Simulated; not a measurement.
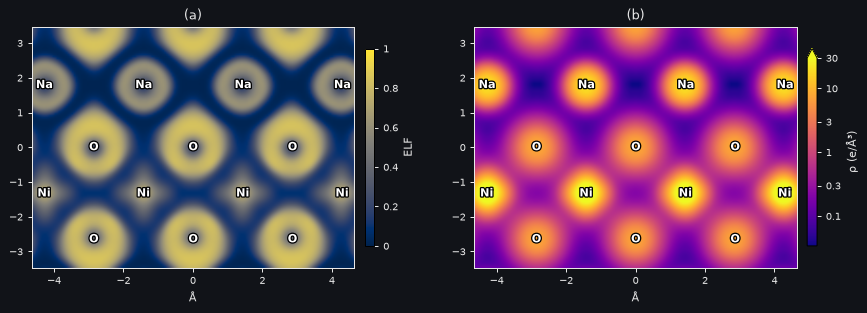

The picture shows: NaNiO$_{2}$. (a) electron localisation function; (b) valence electron density on the (101̄) plane of the conventional cell.

Space group C2/m; not relaxed (largest force 0.9 eV/Å); spin-polarised.

Theory: Kohn-Sham DFT of a periodic cell, PBE, built-in PAW.

Core electrons are frozen (PAW), and the valence fields are smoothed inside the atomic spheres.

What do the fields say about this system?

Answer. The section cuts through Ni, Na and O sites.
Ni–O (1.95 Å): ρ is about 0.66 e/Å³ halfway; the ELF peaks at about 0.80 in the valence shell of O, 0.6 Å from its nucleus, and is about 0.25 at the midpoint (no shared electron pair shows on this line).
Na–O (2.29 Å): the density is about 0.18 e/Å³ at the midpoint; the ELF peaks at about 0.85 in the valence shell of O, 0.6 Å from its nucleus, and is about 0.10 at the midpoint (a largely ionic contact).
Between the atoms the lowest density in this plane is 0.03 e/Å³.
The features right at Ni and Na lie inside the PAW spheres, where the map follows smoothed inner orbitals and isn't to be read closely.

Time and hardware: the PBE single point behind this (4 atoms in its input) took 14 s on 2 threads of Intel Xeon Platinum 8488C (Sapphire Rapids), with a peak memory of 0.64 GiB. Command: `dft run input.yaml --threads 2 --pin off --max-ram 5632MiB --backend cpu --events-out ev --progress --plain --runs-dir out`. The host was shared with other jobs. The program was a development build.
